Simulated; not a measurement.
## SiO2 (P3_121): Be_Si, q = +1

Aim: the structure, spin and electronic states of Be_Si in SiO2 (P3_121) with charge +1. The model is a cell of 72 host atoms with 1 Si taken out and 1 Be put in.

Calculated with an electronic-structure code; plane-wave PAW DFT, r2SCAN; relaxation and single points of a defect supercell at fixed charge in a uniform background.

**1. The starting structure**

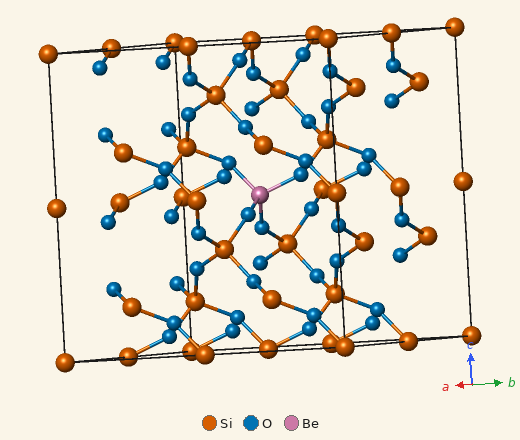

The starting structure, seen slightly off an axis (silicon orange, oxygen blue, beryllium pink). Bonds to atoms that aren't drawn are left out. Some periodic images of atoms are drawn too.

The cell holds 72 atoms: 23 Si, 48 O and 1 Be. Cell: a = 9.842 Å, b = 9.842 Å, c = 10.833 Å, α = 90.0°, β = 90.0°, γ = 120.0°. It derives from SiO2 (space group P3_121). Nearest the centre at fractional (0.266, 0.266, 0.500): Be10 at 0.00 Å, O9 at 1.61 Å, O14 at 1.61 Å, O16 at 1.62 Å, O4 at 1.62 Å, Si30 at 3.06 Å, Si38 at 3.06 Å, Si12 at 3.06 Å. The cell carries charge +1.

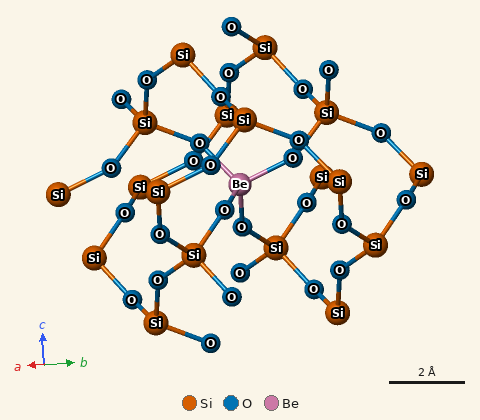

The atoms within 5 Å of the centre.

Screening for the image-charge correction: ε∞ = (2.49, 2.49, 2.52), ε0 = (4.64, 4.64, 4.86), computed on the host (DFPT, PBEsol, on the r2SCAN cell), and a cell off the functional's own equilibrium shifts the ionic part.

The cell's shortest repeat is 9.8 Å.

Spin is on, and the cell's moment is fixed at 1 μB.

**2. Relaxing the atoms, r2SCAN**

Random displacements of about 0.05 Å break the site symmetry at the start, so that the relaxation can reach a distorted minimum if there is one. Forces are taken at one point at (¼, ¼, ¼). The cell holds 1 electron fewer than the neutral one, with a uniform background that keeps it neutral on the whole. The electron count is odd, so at least one spin is unpaired; this run locks the moment at 1 μB.

File qp1_M1.relax/input.yaml:

```yaml
crystal:
  lattice:
    - [9.84220413, 0.0, 0.0]
    - [-4.92110207, 8.52359881, 0.0]
    - [0.0, 0.0, 10.83306953]
  atoms:
    - { symbol: Si, position: [0.26551436, 0.26551436, 0.0] }
    - { symbol: Si, position: [0.0, 0.23448564, 0.33333333] }
    - { symbol: Si, position: [0.23448564, 0.0, 0.16666667] }
    - { symbol: O, position: [0.13451903, 0.2066065, 0.39229212] }
    - { symbol: O, position: [0.2933935, 0.42791253, 0.05895878] }
    - { symbol: O, position: [0.07208747, 0.36548097, 0.22562545] }
    - { symbol: O, position: [0.2066065, 0.13451903, 0.10770788] }
    - { symbol: O, position: [0.36548097, 0.07208747, 0.27437455] }
    - { symbol: O, position: [0.42791253, 0.2933935, 0.44104122] }
    - { symbol: Be, position: [0.26551436, 0.26551436, 0.5] }
    - { symbol: Si, position: [0.0, 0.23448564, 0.83333333] }
    - { symbol: Si, position: [0.23448564, 0.0, 0.66666667] }
    - { symbol: O, position: [0.13451903, 0.2066065, 0.89229212] }
    - { symbol: O, position: [0.2933935, 0.42791253, 0.55895878] }
    - { symbol: O, position: [0.07208747, 0.36548097, 0.72562545] }
    - { symbol: O, position: [0.2066065, 0.13451903, 0.60770788] }
    - { symbol: O, position: [0.36548097, 0.07208747, 0.77437455] }
    - { symbol: O, position: [0.42791253, 0.2933935, 0.94104122] }
    - { symbol: Si, position: [0.26551436, 0.76551436, 0.0] }
    - { symbol: Si, position: [0.0, 0.73448564, 0.33333333] }
    - { symbol: Si, position: [0.23448564, 0.5, 0.16666667] }
    - { symbol: O, position: [0.13451903, 0.7066065, 0.39229212] }
    - { symbol: O, position: [0.2933935, 0.92791253, 0.05895878] }
    - { symbol: O, position: [0.07208747, 0.86548097, 0.22562545] }
    - { symbol: O, position: [0.2066065, 0.63451903, 0.10770788] }
    - { symbol: O, position: [0.36548097, 0.57208747, 0.27437455] }
    - { symbol: O, position: [0.42791253, 0.7933935, 0.44104122] }
    - { symbol: Si, position: [0.26551436, 0.76551436, 0.5] }
    - { symbol: Si, position: [0.0, 0.73448564, 0.83333333] }
    - { symbol: Si, position: [0.23448564, 0.5, 0.66666667] }
    - { symbol: O, position: [0.13451903, 0.7066065, 0.89229212] }
    - { symbol: O, position: [0.2933935, 0.92791253, 0.55895878] }
    - { symbol: O, position: [0.07208747, 0.86548097, 0.72562545] }
    - { symbol: O, position: [0.2066065, 0.63451903, 0.60770788] }
    - { symbol: O, position: [0.36548097, 0.57208747, 0.77437455] }
    - { symbol: O, position: [0.42791253, 0.7933935, 0.94104122] }
    - { symbol: Si, position: [0.76551436, 0.26551436, 0.0] }
    - { symbol: Si, position: [0.5, 0.23448564, 0.33333333] }
    - { symbol: Si, position: [0.73448564, 0.0, 0.16666667] }
    - { symbol: O, position: [0.63451903, 0.2066065, 0.39229212] }
    - { symbol: O, position: [0.7933935, 0.42791253, 0.05895878] }
    - { symbol: O, position: [0.57208747, 0.36548097, 0.22562545] }
    - { symbol: O, position: [0.7066065, 0.13451903, 0.10770788] }
    - { symbol: O, position: [0.86548097, 0.07208747, 0.27437455] }
    - { symbol: O, position: [0.92791253, 0.2933935, 0.44104122] }
    - { symbol: Si, position: [0.76551436, 0.26551436, 0.5] }
    - { symbol: Si, position: [0.5, 0.23448564, 0.83333333] }
    - { symbol: Si, position: [0.73448564, 0.0, 0.66666667] }
    - { symbol: O, position: [0.63451903, 0.2066065, 0.89229212] }
    - { symbol: O, position: [0.7933935, 0.42791253, 0.55895878] }
    - { symbol: O, position: [0.57208747, 0.36548097, 0.72562545] }
    - { symbol: O, position: [0.7066065, 0.13451903, 0.60770788] }
    - { symbol: O, position: [0.86548097, 0.07208747, 0.77437455] }
    - { symbol: O, position: [0.92791253, 0.2933935, 0.94104122] }
    - { symbol: Si, position: [0.76551436, 0.76551436, 0.0] }
    - { symbol: Si, position: [0.5, 0.73448564, 0.33333333] }
    - { symbol: Si, position: [0.73448564, 0.5, 0.16666667] }
    - { symbol: O, position: [0.63451903, 0.7066065, 0.39229212] }
    - { symbol: O, position: [0.7933935, 0.92791253, 0.05895878] }
    - { symbol: O, position: [0.57208747, 0.86548097, 0.22562545] }
    - { symbol: O, position: [0.7066065, 0.63451903, 0.10770788] }
    - { symbol: O, position: [0.86548097, 0.57208747, 0.27437455] }
    - { symbol: O, position: [0.92791253, 0.7933935, 0.44104122] }
    - { symbol: Si, position: [0.76551436, 0.76551436, 0.5] }
    - { symbol: Si, position: [0.5, 0.73448564, 0.83333333] }
    - { symbol: Si, position: [0.73448564, 0.5, 0.66666667] }
    - { symbol: O, position: [0.63451903, 0.7066065, 0.89229212] }
    - { symbol: O, position: [0.7933935, 0.92791253, 0.55895878] }
    - { symbol: O, position: [0.57208747, 0.86548097, 0.72562545] }
    - { symbol: O, position: [0.7066065, 0.63451903, 0.60770788] }
    - { symbol: O, position: [0.86548097, 0.57208747, 0.77437455] }
    - { symbol: O, position: [0.92791253, 0.7933935, 0.94104122] }
  host:
    repeats: [2, 2, 2]
    atoms:
      - { symbol: Si, position: [0.53102872, 0.53102872, 0.0] }
      - { symbol: Si, position: [0.0, 0.46897128, 0.66666667] }
      # ... 7 more atoms of the perfect host
total_charge: 1
basis:
  ecutwfc: 500
  xc_grid: 2
hamiltonian:
  xc: r2scan
  pseudopotentials: { kind: paw, paw: { folder: soft_1 } }
kpoints:
  mp_grid: { grid: [1, 1, 1], shift: [0.25, 0.25, 0.25] }
magnetization:
  spin_polarized: true
  initial_magnetization: 1
  spin_locking: { lock_magnetization: hard }
scf:
  occupations: { method: fixed }
  max_iter: 100
output:
  forces: true
  charged_corrections:
    epsilon: [2.49, 2.49, 2.52]
    static_epsilon: [4.64, 4.64, 4.86]
    defect_position: [0.265514, 0.265514, 0.5]
relax:
  f_tol: 0.02
  max_steps: 80
  random_displacement: { amplitude: 0.05, seed: 5768 }
checkpoint:
  write: "../qp1_M1.relax.run"
  compress: false
  write_wavefunctions: true
  write_every: 100000
```

On the command line:

```console
$ dft run input.yaml --threads 4 --pin off --max-ram 15073MiB --backend cpu --events-out ev --progress --plain --runs-dir out
```

Numbers of over 12 decimals in the logs are rounded to 6 here.

The program printed:

```text
[... repeated set-up lines and file paths are left out, and long positions are rounded to six places ...]
Warning: This run holds its total moment fixed (magnetization.spin_locking.lock_magnetization: hard) and mixes its density by anderson or broyden (scf.mixing.algorithm, typed or taken by auto). [...]
Engine: dft, aarch64-unknown-linux-gnu
Pseudopotentials: kind: paw
Pseudopotential: Si, paw, valence charge 4, recommended cutoff 500 eV (meta_gga), soft_1/Si.paw
Pseudopotential: O, paw, valence charge 6, recommended cutoff 500 eV (meta_gga), soft_1/O.paw
Pseudopotential: Be, paw, valence charge 2, recommended cutoff 500 eV (meta_gga), soft_1/Be.paw
Functional definition: r2SCAN
  parameter k0 = 0.174
  parameter k1 = 0.065
  parameter a1 = 4.9479
  exchange = r2scan_x(k0 = k0, k1 = k1, a1 = a1)
  correlation = r2scan_c
Crystal: 72 atoms, lattice volume = 908.797 Å³
Basis set: ecut = 500 eV, 23025 PW (Γ), exchange–correlation on 144×144×160 points (8 copies of the dense FFT grid, shifted against one another)
Bands: 263, of which v1, the nominal top of the filled ones, is band 191 counted from 1 (190 counted from 0)
Symmetry: 1 space group operations
k-points: 1
Non-local potential: Si, projectors of the file, l = 0: 2, l = 1: 2, l = 2: 1
Non-local potential: O, projectors of the file, l = 0: 2, l = 1: 2, l = 2: 1
Non-local potential: Be, projectors of the file, l = 0: 2, l = 1: 2, l = 2: 1
PAW form: soft (Blöchl's): semilocal exchange-correlation on the pseudo side does not see the compensation charge
PAW frozen core: Si, regenerated for the run's functional (the file was generated under x = pbe(κ = 0.804, μ = 0.219515), c = pbe(β = 0.066725))
PAW frozen core: O, regenerated for the run's functional (the file was generated under x = pbe(κ = 0.804, μ = 0.219515), c = pbe(β = 0.066725))
PAW frozen core: Be, regenerated for the run's functional (the file was generated under x = pbe(κ = 0.804, μ = 0.219515), c = pbe(β = 0.066725))
PAW one-centre angular grid: Si, 302 points (default); XC on 160 Gauss nodes
PAW one-centre angular grid: O, 302 points (default); XC on 160 Gauss nodes
PAW one-centre angular grid: Be, 302 points (default); XC on 224 Gauss nodes
Initial density: superposition of atomic densities (chi_scale 0.1, normalization cell, long waves kept (reshape's long-wave potential 0.14 eV rms))
Starting moments: Σ|m| = 1 μB on 72 of 72 sites
Initial wavefunctions: pseudopotential atomic-orbital guess
Functional: x = r2scan, c = r2scan; τ floored in thin density (d = 2e-4 eV/Å³)
SCF iter   1: F=—  HF=-42199.935178 eV  |F-HF|=—  |Δ(HF+E_count)|=         —  Δρ=6.81e-2 (↑6.71e-2 ↓6.81e-2)  dr2=1.49e2  dr2_τ=4.13e0  dr2_m=4.22e-1  M=1.000 μB ∫|m|=1.047 μB  β_m=1.20  ethr=3.10e-3  ⟨swp⟩=5.0  Hψ=2000  notcnv=0  defer=136
preconditioner: auto → Resta (q_TF=auto, 2.360 Å⁻¹)  ε∞=2.6  [insulator: Δε(μ)=0.053 eV  Ē_g=19.106 eV  n_scr=212 (ndim 8)  ℏωp=24.0 eV  f_vac=0.004  ε∞_Penn≈2.6]
spin=Collinear: Resta preconditioning applied to the charge; magnetization (m = ρ↑ − ρ↓) channel mixes plain (no charge-response kernel on spin).
SCF iter   2: F=—  HF=-42170.556774 eV  |F-HF|=—  |Δ(HF+E_count)|=    2.94e1  Δρ=3.61e-2 (↑3.35e-2 ↓3.61e-2)  dr2=4.37e1  dr2_τ=5.76e-1  dr2_m=2.55e-1  M=1.000 μB ∫|m|=1.563 μB  β_m=1.20  ethr=3.10e-3  ⟨swp⟩=2.5  Hψ=931  notcnv=0  defer=141  κ⁻¹=1.0e0(r=1)
SCF iter   3: F=—  HF=-42169.615949 eV  |F-HF|=—  |Δ(HF+E_count)|=   9.41e-1  Δρ=3.94e-2 (↑2.50e-2 ↓3.94e-2)  dr2=3.93e1  dr2_τ=7.68e-1  dr2_m=1.68e0  M=1.000 μB ∫|m|=1.360 μB  β_m=1.20  ethr=3.10e-3  ⟨swp⟩=3.0  Hψ=892  notcnv=0  defer=141  κ⁻¹=7.8e-1(r=2)
SCF iter   4: F=—  HF=-42169.118999 eV  |F-HF|=—  |Δ(HF+E_count)|=   4.97e-1  Δρ=3.25e-2 (↑2.28e-2 ↓3.25e-2)  dr2=3.20e1  dr2_τ=4.83e-1  dr2_m=7.06e-1  M=1.000 μB ∫|m|=1.287 μB  β_m=1.20  ethr=3.10e-3  ⟨swp⟩=2.0  Hψ=805  notcnv=0  defer=141  κ⁻¹=3.4e-1(r=3)
SCF iter   5: F=—  HF=-42168.322690 eV  |F-HF|=—  |Δ(HF+E_count)|=   7.96e-1  Δρ=2.13e-2 (↑1.84e-2 ↓2.13e-2)  dr2=1.55e1  dr2_τ=1.55e-1  dr2_m=2.27e-1  M=1.000 μB ∫|m|=1.275 μB  β_m=1.20  ethr=3.10e-3  ⟨swp⟩=2.0  Hψ=548  notcnv=0  defer=141  κ⁻¹=5.4e-2(r=4)
SCF iter   6: F=—  HF=-42168.077390 eV  |F-HF|=—  |Δ(HF+E_count)|=   2.45e-1  Δρ=1.90e-2 (↑1.42e-2 ↓1.90e-2)  dr2=9.12e0  dr2_τ=1.19e-1  dr2_m=2.25e-1  M=1.000 μB ∫|m|=1.445 μB  β_m=1.20  ethr=3.10e-3  ⟨swp⟩=1.0  Hψ=392  notcnv=0  defer=134  κ⁻¹=7.8e-3(r=5)
SCF iter   7: F=—  HF=-42168.677753 eV  |F-HF|=—  |Δ(HF+E_count)|=   6.00e-1  Δρ=2.34e-2 (↑1.36e-2 ↓2.34e-2)  dr2=1.48e1  dr2_τ=2.03e-1  dr2_m=5.42e-1  M=1.000 μB ∫|m|=1.685 μB  β_m=1.20  ethr=2.39e-3  ⟨swp⟩=2.0  Hψ=546  notcnv=0  defer=141  κ⁻¹=6.0e-3(r=6)
SCF iter   8: F=—  HF=-42168.575247 eV  |F-HF|=—  |Δ(HF+E_count)|=   1.03e-1  Δρ=1.34e-2 (↑1.34e-2 ↓1.31e-2)  dr2=6.53e0  dr2_τ=8.04e-2  dr2_m=2.50e-1  M=1.000 μB ∫|m|=1.940 μB  β_m=1.20  ethr=2.39e-3  ⟨swp⟩=2.0  Hψ=395  notcnv=0  defer=140  κ⁻¹=5.6e-3(r=7)
SCF iter   9: F=—  HF=-42168.428640 eV  |F-HF|=—  |Δ(HF+E_count)|=   1.47e-1  Δρ=9.09e-3 (↑8.23e-3 ↓9.09e-3)  dr2=1.63e0  dr2_τ=2.80e-2  dr2_m=1.94e-1  M=1.000 μB ∫|m|=2.153 μB  β_m=1.20  ethr=1.71e-3  ⟨swp⟩=2.0  Hψ=394  notcnv=0  defer=134  κ⁻¹=1.7e-3(r=8)
[...]
relax step   9: F+E_penalty+E_count = -42172.06510137 eV  Δ(F+E_penalty+E_count) = -9.863e-4 eV  max|allowed force component| = 1.943e-2 eV/Å  Δτ_max = 0.0073 Å  (12 SCF iters, accepted)
NSCF: frozen V_eff on 1 k-points
the band table was solved once a step of the walk had ended and its energy, with any forces and stress, was formed, with the checks that follow a solve (2892 applications of the Hamiltonian). They found nothing against the state; [...]
iter 1 solved again at ethr=1.97e-11 eV; its pass at ethr=3.10e-3 eV (dr2=7.49e-8 eV) is discarded
SCF iter   1: F=—  HF=-42172.065101 eV  |F-HF|=—  |Δ(HF+E_count)|=         —  Δρ=2.11e-6 (↑2.11e-6 ↓2.05e-6)  dr2=7.47e-8  dr2_τ=9.61e-10  dr2_m=4.64e-9  M=1.000 μB ∫|m|=2.999 μB  β_m=1.20  ethr=1.97e-11  ⟨swp⟩=1.0  Hψ=1464  notcnv=0
SCF iter   2: F=-42172.065101 eV  HF=-42172.065101 eV  |F-HF|=1.51e-8  |Δ(HF+E_count)|=   9.60e-9  Δρ=1.83e-6 (↑1.36e-6 ↓1.83e-6)  dr2=4.12e-8  dr2_τ=3.57e-10  dr2_m=1.16e-9  M=1.000 μB ∫|m|=2.999 μB  ethr=1.96e-11  ⟨swp⟩=3.0  Hψ=1201  notcnv=0
SCF 10 converged in 2 iterations: F = -42172.065101 eV  dr2 = 4.12e-8
NSCF: frozen V_eff on 1 k-points
the band table was solved once a step of the walk had ended and its energy, with any forces and stress, was formed, with the checks that follow a solve (1850 applications of the Hamiltonian). They found nothing against the state; [...]
SCF converged after 2 iterations
Stability not checked: this state was not tested for a lower state beside it, because the mixer in use, unlike msr1, does not test its closes by its own steps (another_mixer; see scf.mixing.algorithm and scf.lower_state_search)
Magnetization: 1.0000 μB (191.0000 up, 190.0000 down)
Absolute magnetization: 3.0154 μB (∫|ρ↑−ρ↓|, with the PAW one-centre terms)
Spin contamination: 0.9908 ħ² per cell (⟨S²⟩ above its minimum at these occupations)
Per-site moments (μB) at R_I (Å): [(4.8053187116211755e-5, 0.664515), (0.0024066, 0.662989), (-1.2498833329736826e-5, 0.663830), [... 69 left out ...]
Free energy (F): -42172.065101 eV
Harris-Foulkes:  -42172.065101 eV  (|F-HF|=1.51e-8)
Internal energy: -42172.065101 eV  (E = F + TS)
E sigma→0 (E₀):  -42172.065101 eV
Fermi energy:    1.859751 (↑ 1.859751, ↓ 1.856277) eV
--- Per-component energies (eV) ---
  E_band       = -1988.612138
  E_kinetic    = 9343.324900
  E_local      = -23360.714760  (includes V_loc(G=0)·N_el)
  E_nonlocal   = 2973.424783
  E_hartree    = 8550.403916
  E_xc         = -4671.556808
  E_vxc        = -6170.545980  (∫ρ·V_xc dr)
  E_paw        = -19940.548429  (= ΣΔE_a)
  E_vpaw       = -2262.016131  (= ΣTr[D̂ρ^β])
  E_aug_tail   = 0.013643  (compensation charges beyond the density's cutoff)
  E_vtau       = 387.093215  (kinetic-family band-sum trace: ∫τ·v_τ [+ j·A + Jᵃ·Aᵃ] dr)
  E_ewald      = -15063.109185
  E_core_change = -3.303162  (= ΣΔE_core)
  E_smearing   = -0.000000  (= −TS)
  E_closure    = 0.000000  (closes the sum)
  E_deformation_potential = 11.725398  (in the stress; not in F)
  Σ components = -42172.065101   (vs F -42172.065101, Δ=0.00e0)
--- Forces (eV/Å), atoms counted from 1 ---
  atom   1  Si    -0.00506790    -0.00300060     0.00099974
  atom   2  Si    -0.01479679    -0.00631692     0.00362187
  [... 1 atom left out ...]
  atom   4  O     -0.01535383    -0.00400182    -0.01374472
  [... 4 atoms left out ...]
  atom   9  O     -0.00029789     0.00341926    -0.00193688
  atom  10  Be     0.00749572     0.00517363     0.00766519
  [... 1 atom left out ...]
  atom  12  Si    -0.01209212     0.01462579    -0.00700908
  [... 1 atom left out ...]
  atom  14  O      0.00541261     0.01220322    -0.00679120
  [... 1 atom left out ...]
  atom  16  O      0.01151716    -0.01170574    -0.00347140
  [... 13 atoms left out ...]
  atom  30  Si    -0.00481552     0.00421282    -0.00308115
  [... 1 atom left out ...]
  atom  32  O      0.01888159    -0.01766623     0.00087642
  [... 5 atoms left out ...]
  atom  38  Si     0.00579353    -0.00469007     0.01613371
  [... 34 atoms left out ...]
  max |Σ_I F_I| component: 4.99e-4 eV/Å
--- Charged-cell corrections in eV (Makov–Payne, q = +1.000 e, ε = [4.640, 4.640, 4.860]) ---
  F (periodic)     = -42172.065101  (uncorrected; the corrections below are reported, never added to it)
  E_corr1          = +0.447975  (monopole, q²α_M/2ε̄L, of the cell on which ε is isotropic)
  F Makov-Payne    = -42171.617127  (F + E_corr1; no measured alignment; for a localised charge, not one spread in a band: unchecked)
  no potential alignment in this run, which stands beside a crystal: run the host's input off dft write-host-input, and read the two finished runs by dft place-levels (neither reads a slab, a wire or a sheet, whose cell leaves a vacuum)
--- Band table (eV) ---
  k-point 0 ↑: bands = ["-18.4351", "-18.3584", "-18.1692", "-18.0970", [... 255 left out ...] "14.8158", "14.8640", "14.9589", "14.9893"]
  k-point 0 ↓: bands = ["-18.2953", "-18.2051", "-18.1096", "-18.0749", [... 255 left out ...] "14.8205", "14.8780", "14.9723", "14.9934"]
--- Relaxed structure (9 steps of the walk, 9 accepted, 0 SCFs on fresh bases) ---
  F+E_penalty+E_count = -42172.06510137 eV   max|allowed force component| = 1.943e-2 eV/Å
  atoms:
    - { symbol: Si, position: [0.264977, 0.265071, 0.000280] }
    - { symbol: Si, position: [-0.001199, 0.233756, 0.336563] }
    [... 1 atom left out ...]
    - { symbol: O, position: [0.140897, 0.216169, 0.397556] }
    [... 4 atoms left out ...]
    - { symbol: O, position: [0.436457, 0.301239, 0.440784] }
    - { symbol: Be, position: [0.271160, 0.271486, 0.499800] }
    [... 1 atom left out ...]
    - { symbol: Si, position: [0.234260, 0.000130, 0.663358] }
    [... 1 atom left out ...]
    - { symbol: O, position: [0.301669, 0.437262, 0.560040] }
    [... 1 atom left out ...]
    - { symbol: O, position: [0.217306, 0.141761, 0.601421] }
    [... 13 atoms left out ...]
    - { symbol: Si, position: [0.228773, 0.500833, 0.670331] }
    [... 1 atom left out ...]
    - { symbol: O, position: [0.292047, 0.924357, 0.558259] }
    [... 5 atoms left out ...]
    - { symbol: Si, position: [0.500776, 0.229007, 0.330737] }
    [... 34 atoms left out ...]
```

Run time: 8.5 min. Hardware: 4 threads of Arm Neoverse V1, shared host; peak memory 3.6 GiB.

(Continued in part 2 of 2.)

[Logs are printed without paths, hosts, clocks, repeated set-up lines and the standing remarks that a program may print on its own settings, such as how far it seeks lower states.]

[Hosts, paths, dates, database ids (printed as entryN), source tags and the programs' standing remarks are cut or masked in the printed files.]

[A defect's name tells the site on which it was built; relaxed atoms can leave that site.]

[For some hosts the program warned that the k-mesh of the response run may be too coarse for force constants and the static dielectric constant; such warnings are not shown here.]
